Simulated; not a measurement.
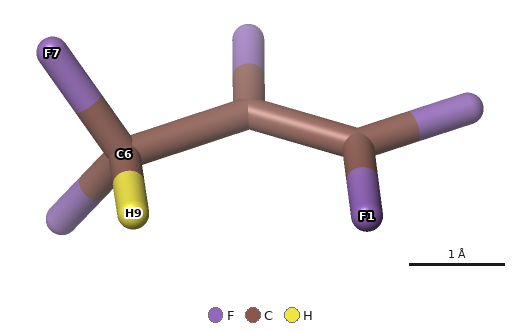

*The starting structure (stick view, seen at a tilt; atoms are numbered from 1 in the order of the input).*

Bond lengths as drawn: C–C 1.33 to 1.48 Å, C–F 1.30 to 1.35 Å and C–H 1.09 Å.

**Molecular dynamics, with input and output: C₃HF₅ (part 1 of 2)**

System: C₃HF₅, SMILES FC(F)=C(F)C(F)F.
Method: RKS PBE-d3bjatm/6-31G*.

The geometry comes from this level: PBE0-D4/def2-TZVP. Figures and captions count atoms from 1; the log counts them from 0 in places.

The input
```yaml
crystal:
  periodic: [false, false, false]
  atoms:
    - {symbol: F, position_ang: [-0.703176, -1.903788, -0.455190]}
    - {symbol: C, position_ang: [-0.628615, -0.713268, -0.996424]}
    - {symbol: F, position_ang: [-1.157646, -0.684071, -2.186002]}
    - {symbol: C, position_ang: [-0.078242, 0.333064, -0.397742]}
    - {symbol: F, position_ang: [-0.045086, 1.507083, -1.020908]}
    - {symbol: C, position_ang: [0.522786, 0.290470, 0.959336]}
    - {symbol: F, position_ang: [1.825973, 0.657536, 0.904846]}
    - {symbol: F, position_ang: [-0.101947, 1.173959, 1.774905]}
    - {symbol: H, position_ang: [0.454451, -0.707184, 1.400078]}
basis:
  gaussian: {orbitals: "6-31G*"}
hamiltonian: {xc: {name: PBE}, dispersion: d3bjatm}
md: {timestep: 2 fs, n_steps: 50, ensemble: nvt_langevin, temperature: 700, initial_velocities: maxwell_boltzmann, friction: 0.01, seed: 782}
```

Run as:
```bash
dft run in.yaml --threads 4 --pin off --events-out ev --progress --plain --max-ram 11315MiB
```

Log
```
Functional definition: PBE
  name "PBE"
  cite "Perdew, Burke & Ernzerhof, Phys. Rev. Lett. 77, 3865 (1996) doi:10.1103/PhysRevLett.77.3865"
  parent pbe
  parameter kappa = 0.804
  parameter beta = 0.06672455060314922
  exchange = pbe_x(kappa = kappa, mu = beta*pi^2/3)
  correlation = pbe_c(beta = beta)
1165 factors; their error is unknown
mean field evaluation 1: about -16690.3733 eV, gradient 4.0e1 eV
mean field evaluation 2: about -16687.2975 eV, gradient 5.5e1 eV
mean field evaluation 4: about -16693.1231 eV, gradient 3.9e0 eV
mean field evaluation 8: about -16693.1499 eV, gradient 1.9e-1 eV
mean field evaluation 16: about -16693.0481 eV, gradient 3.0e-3 eV
mean field -16693.04809880 eV, -613.4582026767 hartree, gradient 1.8e-5 eV, S^2 0.000000; 0 other end points of the search recorded, 0 dependent functions left out
the calculation of the forces begins
reference -16693.04811288 eV, -613.4582031940 hartree; 32, 32 occupied and 90, 90 virtual orbitals, 1165 factors
md step     0: t =     0.00 fs  T =   622.2 K  F+E_penalty+E_count = -16693.20571234 eV  E_kin = 0.723856 eV  (31 SCF iters)
these checks for a lower state are left out or cut short: starts, cluster_reference, orbital_swaps, neighbouring_geometries, increment
1165 factors; their error is unknown
mean field -16692.95333470 eV, -613.4547201602 hartree, gradient 2.7e-5 eV, S^2 0.000000; 0 other end points of the search recorded, 0 dependent functions left out
the calculation of the forces begins
reference -16692.95334893 eV, -613.4547206831 hartree; 32, 32 occupied and 90, 90 virtual orbitals, 1165 factors
md step     1: t =     2.00 fs  T =   589.5 K  F+E_penalty+E_count = -16693.11152310 eV  E_kin = 0.685822 eV  (31 SCF iters, 3 dispersion substeps)
[... from here on the SCF iterations and repeated set-up lines of each step are left out, up to the last step ...]
md step     2: t =     4.00 fs  T =   480.0 K  F+E_penalty+E_count = -16692.95300497 eV  E_kin = 0.558411 eV  (32 SCF iters, 3 dispersion substeps)
md step     3: t =     6.00 fs  T =   403.6 K  F+E_penalty+E_count = -16692.89852894 eV  E_kin = 0.469505 eV  (32 SCF iters, 3 dispersion substeps)
md step     4: t =     8.00 fs  T =   419.5 K  F+E_penalty+E_count = -16692.90240292 eV  E_kin = 0.488016 eV  (32 SCF iters, 3 dispersion substeps)
md step     5: t =    10.00 fs  T =   427.4 K  F+E_penalty+E_count = -16692.92863895 eV  E_kin = 0.497183 eV  (32 SCF iters, 3 dispersion substeps)
md step     6: t =    12.00 fs  T =   503.7 K  F+E_penalty+E_count = -16692.96789585 eV  E_kin = 0.586026 eV  (32 SCF iters, 3 dispersion substeps)
md step     7: t =    14.00 fs  T =   486.7 K  F+E_penalty+E_count = -16692.90526969 eV  E_kin = 0.566183 eV  (32 SCF iters, 3 dispersion substeps)
md step     8: t =    16.00 fs  T =   465.5 K  F+E_penalty+E_count = -16692.84464430 eV  E_kin = 0.541542 eV  (32 SCF iters, 3 dispersion substeps)
md step     9: t =    18.00 fs  T =   415.5 K  F+E_penalty+E_count = -16692.79757127 eV  E_kin = 0.483373 eV  (32 SCF iters, 3 dispersion substeps)
md step    10: t =    20.00 fs  T =   372.8 K  F+E_penalty+E_count = -16692.74751124 eV  E_kin = 0.433704 eV  (32 SCF iters, 3 dispersion substeps)
md step    11: t =    22.00 fs  T =   346.7 K  F+E_penalty+E_count = -16692.74893043 eV  E_kin = 0.403313 eV  (32 SCF iters, 3 dispersion substeps)
md step    12: t =    24.00 fs  T =   376.6 K  F+E_penalty+E_count = -16692.75024063 eV  E_kin = 0.438062 eV  (32 SCF iters, 3 dispersion substeps)
md step    13: t =    26.00 fs  T =   372.3 K  F+E_penalty+E_count = -16692.73286509 eV  E_kin = 0.433079 eV  (32 SCF iters, 3 dispersion substeps)
md step    14: t =    28.00 fs  T =   354.1 K  F+E_penalty+E_count = -16692.70933735 eV  E_kin = 0.411981 eV  (32 SCF iters, 3 dispersion substeps)
md step    15: t =    30.00 fs  T =   353.2 K  F+E_penalty+E_count = -16692.69230987 eV  E_kin = 0.410942 eV  (31 SCF iters, 3 dispersion substeps)
md step    16: t =    32.00 fs  T =   380.0 K  F+E_penalty+E_count = -16692.69939546 eV  E_kin = 0.442082 eV  (31 SCF iters, 3 dispersion substeps)
md step    17: t =    34.00 fs  T =   373.2 K  F+E_penalty+E_count = -16692.74130388 eV  E_kin = 0.434146 eV  (31 SCF iters, 3 dispersion substeps)
md step    18: t =    36.00 fs  T =   483.3 K  F+E_penalty+E_count = -16692.79856877 eV  E_kin = 0.562239 eV  (31 SCF iters, 3 dispersion substeps)
md step    19: t =    38.00 fs  T =   519.5 K  F+E_penalty+E_count = -16692.83391784 eV  E_kin = 0.604325 eV  (51 SCF iters, 3 dispersion substeps)
md step    20: t =    40.00 fs  T =   449.4 K  F+E_penalty+E_count = -16692.82162631 eV  E_kin = 0.522752 eV  (31 SCF iters, 3 dispersion substeps)
md step    21: t =    42.00 fs  T =   437.1 K  F+E_penalty+E_count = -16692.77682536 eV  E_kin = 0.508531 eV  (31 SCF iters, 3 dispersion substeps)
md step    22: t =    44.00 fs  T =   405.5 K  F+E_penalty+E_count = -16692.73448297 eV  E_kin = 0.471744 eV  (32 SCF iters, 3 dispersion substeps)
md step    23: t =    46.00 fs  T =   394.2 K  F+E_penalty+E_count = -16692.69506265 eV  E_kin = 0.458557 eV  (32 SCF iters, 3 dispersion substeps)
md step    24: t =    48.00 fs  T =   422.7 K  F+E_penalty+E_count = -16692.69722587 eV  E_kin = 0.491690 eV  (32 SCF iters, 3 dispersion substeps)
md step    25: t =    50.00 fs  T =   395.0 K  F+E_penalty+E_count = -16692.75543124 eV  E_kin = 0.459522 eV  (31 SCF iters, 3 dispersion substeps)
md step    26: t =    52.00 fs  T =   429.7 K  F+E_penalty+E_count = -16692.79041425 eV  E_kin = 0.499906 eV  (31 SCF iters, 3 dispersion substeps)
md step    27: t =    54.00 fs  T =   418.2 K  F+E_penalty+E_count = -16692.82679982 eV  E_kin = 0.486467 eV  (31 SCF iters, 3 dispersion substeps)
md step    28: t =    56.00 fs  T =   472.5 K  F+E_penalty+E_count = -16692.80608101 eV  E_kin = 0.549676 eV  (31 SCF iters, 3 dispersion substeps)
md step    29: t =    58.00 fs  T =   466.8 K  F+E_penalty+E_count = -16692.75656623 eV  E_kin = 0.543052 eV  (31 SCF iters, 3 dispersion substeps)
md step    30: t =    60.00 fs  T =   498.8 K  F+E_penalty+E_count = -16692.80352571 eV  E_kin = 0.580237 eV  (32 SCF iters, 3 dispersion substeps)
md step    31: t =    62.00 fs  T =   565.3 K  F+E_penalty+E_count = -16692.81799686 eV  E_kin = 0.657615 eV  (32 SCF iters, 3 dispersion substeps)
md step    32: t =    64.00 fs  T =   565.7 K  F+E_penalty+E_count = -16692.83438098 eV  E_kin = 0.658070 eV  (33 SCF iters, 3 dispersion substeps)
md step    33: t =    66.00 fs  T =   603.6 K  F+E_penalty+E_count = -16692.86586447 eV  E_kin = 0.702234 eV  (32 SCF iters, 3 dispersion substeps)
md step    34: t =    68.00 fs  T =   548.9 K  F+E_penalty+E_count = -16692.86646255 eV  E_kin = 0.638529 eV  (33 SCF iters, 3 dispersion substeps)
md step    35: t =    70.00 fs  T =   525.3 K  F+E_penalty+E_count = -16692.88957940 eV  E_kin = 0.611072 eV  (32 SCF iters, 3 dispersion substeps)
md step    36: t =    72.00 fs  T =   530.6 K  F+E_penalty+E_count = -16692.82120034 eV  E_kin = 0.617315 eV  (33 SCF iters, 3 dispersion substeps)
md step    37: t =    74.00 fs  T =   501.9 K  F+E_penalty+E_count = -16692.74099221 eV  E_kin = 0.583912 eV  (33 SCF iters, 3 dispersion substeps)
md step    38: t =    76.00 fs  T =   457.4 K  F+E_penalty+E_count = -16692.63347010 eV  E_kin = 0.532060 eV  (32 SCF iters, 3 dispersion substeps)
md step    39: t =    78.00 fs  T =   374.2 K  F+E_penalty+E_count = -16692.54563367 eV  E_kin = 0.435276 eV  (32 SCF iters, 3 dispersion substeps)
md step    40: t =    80.00 fs  T =   403.1 K  F+E_penalty+E_count = -16692.62818674 eV  E_kin = 0.468929 eV  (32 SCF iters, 3 dispersion substeps)
md step    41: t =    82.00 fs  T =   443.2 K  F+E_penalty+E_count = -16692.71320789 eV  E_kin = 0.515560 eV  (32 SCF iters, 3 dispersion substeps)
md step    42: t =    84.00 fs  T =   552.9 K  F+E_penalty+E_count = -16692.81874878 eV  E_kin = 0.643162 eV  (32 SCF iters, 3 dispersion substeps)
md step    43: t =    86.00 fs  T =   590.3 K  F+E_penalty+E_count = -16692.85462064 eV  E_kin = 0.686679 eV  (32 SCF iters, 3 dispersion substeps)
md step    44: t =    88.00 fs  T =   499.4 K  F+E_penalty+E_count = -16692.79339710 eV  E_kin = 0.580980 eV  (32 SCF iters, 3 dispersion substeps)
md step    45: t =    90.00 fs  T =   413.9 K  F+E_penalty+E_count = -16692.76563502 eV  E_kin = 0.481464 eV  (32 SCF iters, 3 dispersion substeps)
md step    46: t =    92.00 fs  T =   359.0 K  F+E_penalty+E_count = -16692.73488466 eV  E_kin = 0.417602 eV  (31 SCF iters, 3 dispersion substeps)
md step    47: t =    94.00 fs  T =   405.6 K  F+E_penalty+E_count = -16692.78042572 eV  E_kin = 0.471865 eV  (31 SCF iters, 3 dispersion substeps)
md step    48: t =    96.00 fs  T =   454.4 K  F+E_penalty+E_count = -16692.83414855 eV  E_kin = 0.528669 eV  (31 SCF iters, 3 dispersion substeps)
md step    49: t =    98.00 fs  T =   504.4 K  F+E_penalty+E_count = -16692.86608926 eV  E_kin = 0.586780 eV  (32 SCF iters, 3 dispersion substeps)
these checks for a lower state are left out or cut short: starts, cluster_reference, orbital_swaps, neighbouring_geometries, increment
1165 factors; their error is unknown
mean field -16692.73623315 eV, -613.4467418251 hartree, gradient 1.3e-5 eV, S^2 0.000000; 0 other end points of the search recorded, 0 dependent functions left out
the calculation of the forces begins
reference -16692.73624729 eV, -613.4467423450 hartree; 32, 32 occupied and 90, 90 virtual orbitals, 1165 factors
1165 factors; their error is unknown
mean field evaluation 416: about -16692.7362 eV, gradient 6.7e-2 eV
mean field -16692.73623315 eV, -613.4467418251 hartree, gradient 1.3e-5 eV, S^2 0.000000; 1 other end points of the search recorded, 0 dependent functions left out
the calculation of the forces begins
reference -16692.73624729 eV, -613.4467423450 hartree; 32, 32 occupied and 90, 90 virtual orbitals, 1165 factors
md step    50: t =   100.00 fs  T =   504.8 K  F+E_penalty+E_count = -16692.89421548 eV  E_kin = 0.587306 eV  (53 SCF iters, 3 dispersion substeps)
```

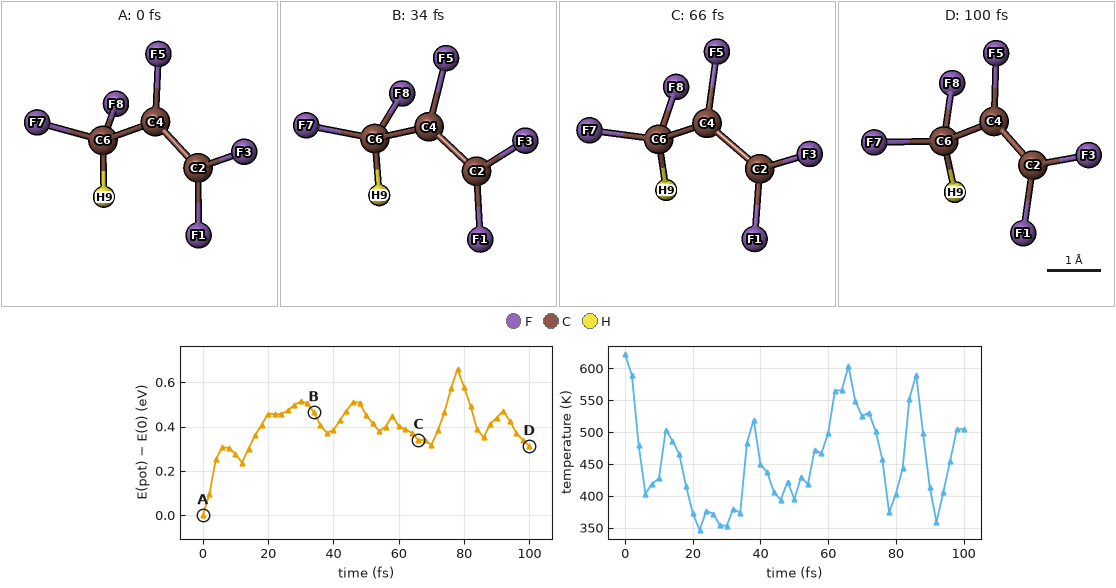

*Frames of the molecular dynamics (ball-and-stick, seen at a tilt) above the curves, on which the letters mark them.*

The trajectory kept here has 51 frames over 100 fs. The temperature starts at 622 K, ranges from 347 to 622 K and averages 480 K over the second half. The potential energy ends 0.311 eV above its first value. After an unweighted best fit of the last frame on the first, the root-mean-square displacement is 0.25 Å.

The run behind this (9 atoms in its input) took 22 s (wall time) on 4 threads of AMD EPYC 9R45. The host was shared with other jobs. The program was a development build.
